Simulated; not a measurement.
# C3H8BCl2N: one molecule under many settings, part 2 of 2

Gaussian basis; the settings change from run to run.

**9. r2SCAN/6-31G***

Options: atoms shaken by 0.03 Å, D4 dispersion.

Input file in.yaml:

```yaml
crystal:
  periodic: [false, false, false]
  atoms:
    - {symbol: C, position_ang: [-0.696525, -1.468576, -0.037635]}
    - {symbol: C, position_ang: [0.351415, -0.405379, 0.388730]}
    - {symbol: C, position_ang: [1.483624, -0.151789, -0.704188]}
    - {symbol: N, position_ang: [-0.247758, 0.816559, 0.854063]}
    - {symbol: B, position_ang: [-1.079272, 1.797308, 0.181101]}
    - {symbol: Cl, position_ang: [-1.513542, 1.635847, -1.537913]}
    - {symbol: Cl, position_ang: [-1.678062, 3.099583, 1.112278]}
    - {symbol: H, position_ang: [-1.098503, -1.157884, -0.981527]}
    - {symbol: H, position_ang: [-1.373466, -1.673111, 0.794012]}
    - {symbol: H, position_ang: [-0.098630, -2.390103, -0.289998]}
    - {symbol: H, position_ang: [0.856115, -0.857914, 1.259815]}
    - {symbol: H, position_ang: [0.972500, 0.241806, -1.549185]}
    - {symbol: H, position_ang: [1.973286, -1.054181, -0.915477]}
    - {symbol: H, position_ang: [2.149454, 0.625645, -0.294559]}
    - {symbol: H, position_ang: [-0.110232, 0.930971, 1.827011]}
basis:
  gaussian: {orbitals: "6-31G*"}
hamiltonian: {xc: {name: r2SCAN}, dispersion: d4}
output: {forces: true}
```

Launch:

```
$ dft run in.yaml --threads 4 --pin off --events-out ev --progress --plain --max-ram 11315MiB
```

Output, cut to the lines that bear on the results:

```text
Functional definition: r2SCAN
  name "r2SCAN"
  cite "Furness, Kaplan, Ning, Perdew & Sun, J. Phys. Chem. Lett. 11, 8208 (2020) doi:10.1021/acs.jpclett.0c02405"
  cite "Furness, Kaplan, Ning, Perdew & Sun, J. Phys. Chem. Lett. 11, 9248 (2020) doi:10.1021/acs.jpclett.0c03077"
  parent r2scan
[...]
1628 factors; their error is unknown
[...]
mean field -30450.52882702 eV, -1119.0362942833 hartree, gradient 9.7e-6 eV, S^2 0.000000; 0 other end points of the search recorded, 0 dependent functions left out
[...]
reference -30450.52883573 eV, -1119.0362946034 hartree; 36, 36 occupied and 93, 93 virtual orbitals, 1628 factors
Total energy: -30450.63675192 eV, -1119.0402604501 hartree
Atom 0 at    -0.696525    -1.468576    -0.037635 Å, force     2.421377    -0.422863    -0.146930 eV/Å
Atom 1 at     0.351415    -0.405379     0.388730 Å, force     1.079570    -1.309169    -0.544850 eV/Å
[...]
Atom 5 at    -1.513542     1.635847    -1.537913 Å, force     0.098226     0.053257     0.152591 eV/Å
Atom 6 at    -1.678062     3.099583     1.112278 Å, force    -0.581005     1.261632     0.720466 eV/Å
Atom 7 at    -1.098503    -1.157884    -0.981527 Å, force    -1.129974     0.181171    -0.378034 eV/Å
Atom 8 at    -1.373466    -1.673111     0.794012 Å, force    -0.388439     0.040877    -0.355788 eV/Å
Atom 9 at    -0.098630    -2.390103    -0.289998 Å, force    -0.625596     0.458798     0.425803 eV/Å
Atom 10 at     0.856115    -0.857914     1.259815 Å, force     0.051625     0.278044    -0.015710 eV/Å
Atom 11 at     0.972500     0.241806    -1.549185 Å, force    -0.202007     0.347972    -1.201422 eV/Å
Atom 12 at     1.973286    -1.054181    -0.915477 Å, force     0.959240    -1.368149    -0.448988 eV/Å
Atom 13 at     2.149454     0.625645    -0.294559 Å, force     0.076437    -0.339831    -0.238665 eV/Å
Atom 14 at    -0.110232     0.930971     1.827011 Å, force     0.000736     0.531371     1.082765 eV/Å
Dipole moment:     0.334134    -0.404179     0.307816 e Å
```

It took 4.7 s on 4 threads of Arm Neoverse V1, shared host.

Largest force 3.361 eV/Å, dipole 2.92 D.

**10. B3LYP5/def2-TZVPP**

This run has the search for lower states set to off.

Input file in.yaml:

```yaml
crystal:
  periodic: [false, false, false]
  atoms:
    - {symbol: C, position_ang: [-0.627420, -1.467372, -0.074842]}
    - {symbol: C, position_ang: [0.382387, -0.428573, 0.388346]}
    - {symbol: C, position_ang: [1.438619, -0.140490, -0.667504]}
    - {symbol: N, position_ang: [-0.269622, 0.797371, 0.859836]}
    - {symbol: B, position_ang: [-1.055291, 1.725983, 0.199951]}
    - {symbol: Cl, position_ang: [-1.475395, 1.615084, -1.509426]}
    - {symbol: Cl, position_ang: [-1.680523, 3.108646, 1.111970]}
    - {symbol: H, position_ang: [-1.161681, -1.126779, -0.962912]}
    - {symbol: H, position_ang: [-1.359494, -1.672988, 0.708429]}
    - {symbol: H, position_ang: [-0.117345, -2.400982, -0.322704]}
    - {symbol: H, position_ang: [0.895069, -0.835086, 1.265614]}
    - {symbol: H, position_ang: [0.985715, 0.252562, -1.578824]}
    - {symbol: H, position_ang: [1.973140, -1.058346, -0.922570]}
    - {symbol: H, position_ang: [2.163584, 0.589327, -0.302122]}
    - {symbol: H, position_ang: [-0.113544, 0.991041, 1.836059]}
basis:
  gaussian: {orbitals: def2-TZVPP}
hamiltonian: {xc: {name: B3LYP5}}
scf: {lower_state_search: off}
output: {forces: true}
```

Same command.

Output, cut to the lines that bear on the results:

```text
Functional definition: B3LYP5
  name "B3LYP5"
  cite "Stephens, Devlin, Chabalowski & Frisch, J. Phys. Chem. 98, 11623 (1994) doi:10.1021/j100096a001"
  cite "Becke, Phys. Rev. A 38, 3098 (1988) doi:10.1103/PhysRevA.38.3098"
  cite "Lee, Yang & Parr, Phys. Rev. B 37, 785 (1988) doi:10.1103/PhysRevB.37.785"
  cite "Vosko, Wilk & Nusair, Can. J. Phys. 58, 1200 (1980) doi:10.1139/p80-159"
[...]
1962 factors; their error is unknown
[...]
mean field -30453.47059911 eV, -1119.1444024136 hartree, gradient 4.1e-6 eV, S^2 0.000000; 0 other end points of the search recorded, 0 dependent functions left out
[...]
reference -30453.47092303 eV, -1119.1444143175 hartree; 36, 36 occupied and 315, 315 virtual orbitals, 1962 factors
Total energy: -30453.47092303 eV, -1119.1444143175 hartree
Atom 0 at    -0.627420    -1.467372    -0.074842 Å, force    -0.167588    -0.208880    -0.078482 eV/Å
[...]
Atom 7 at    -1.161681    -1.126779    -0.962912 Å, force     0.016852    -0.048705     0.047787 eV/Å
Atom 8 at    -1.359494    -1.672988     0.708429 Å, force     0.019172    -0.012295    -0.033886 eV/Å
Atom 9 at    -0.117345    -2.400982    -0.322704 Å, force    -0.034622     0.017005     0.008942 eV/Å
Atom 10 at     0.895069    -0.835086     1.265614 Å, force    -0.020820     0.014893    -0.040025 eV/Å
Atom 11 at     0.985715     0.252562    -1.578824 Å, force     0.054218    -0.024733     0.036995 eV/Å
Atom 12 at     1.973140    -1.058346    -0.922570 Å, force     0.000717     0.039541    -0.001516 eV/Å
Atom 13 at     2.163584     0.589327    -0.302122 Å, force    -0.009028    -0.030175    -0.025372 eV/Å
Atom 14 at    -0.113544     0.991041     1.836059 Å, force     0.009636    -0.007021     0.016973 eV/Å
Dipole moment:     0.370509    -0.471696     0.235415 e Å
Checks for a lower state left out: stability, starts, cluster_reference, orbital_swaps, neighbouring_geometries, increment
```

It took 14 s on 4 threads of Arm Neoverse V1, shared host; peak memory 1.5 GiB.

Largest force 0.309 eV/Å, dipole 3.09 D.

**11. The runs in one table**

```tsv
level	charge	multiplicity	geometry	functions	energy (eV)	time
B2GP-PLYP/def2-SVPD	-1	2	shaken	218	-30426.690	1.9 min
RPA/def2-mTZVPP	0	1	shaken	194	-30424.568	9.5 s
RPBE/aug-cc-pVDZ	0	1	relaxed	241	-30455.606	6 s
wB97/def2-SVPD	0	1	relaxed	218	-30445.292	85 s
r2SCANh/def2-TZVPP	0	1	relaxed	351	-30454.637	26 s
HSE06/cc-pVDZ	0	3	shaken	146	-30502.466	8.6 s
CCSD/6-31++G**	0	1	relaxed	189	-30409.972	3.6 min
r2SCAN/6-31G*	0	1	shaken	129	-30450.637	4.7 s
B3LYP5/def2-TZVPP	0	1	relaxed	351	-30453.471	14 s
```

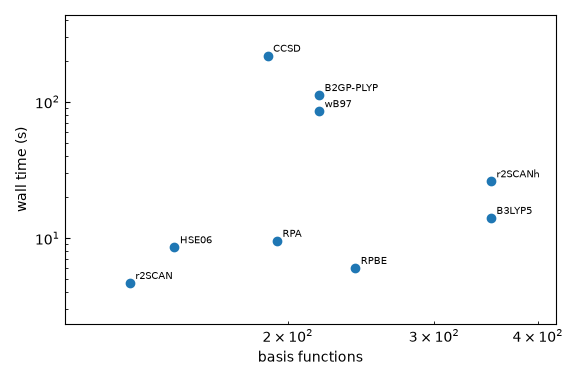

Wall time against the number of basis functions (shared host).

**12. Results**

What follows sums up all 2 parts.

| quantity | value |
| --- | --- |
| runs | 9 |
| quickest | r2SCAN/6-31G*, 4.7 s |
| slowest | CCSD/6-31++G**, 3.6 min |
| spread of total energies, same state and geometry | 45.6 eV |
| dipole, same state and geometry | 3.09 to 3.14 D |

**Reading.** Run time spans a factor of 46, from r2SCAN/6-31G* to CCSD/6-31++G**. The jobs differ in tasks and options as well as level. Total energies at one charge and spin differ by 46 eV between levels, so only differences within one level mean anything. At the PBE0-D4/def2-TZVP geometry and in the same state, the sound runs without point charges leave forces up to 0.31 eV/Å (B3LYP5/def2-TZVPP), against 3.4 eV/Å where the atoms were moved.
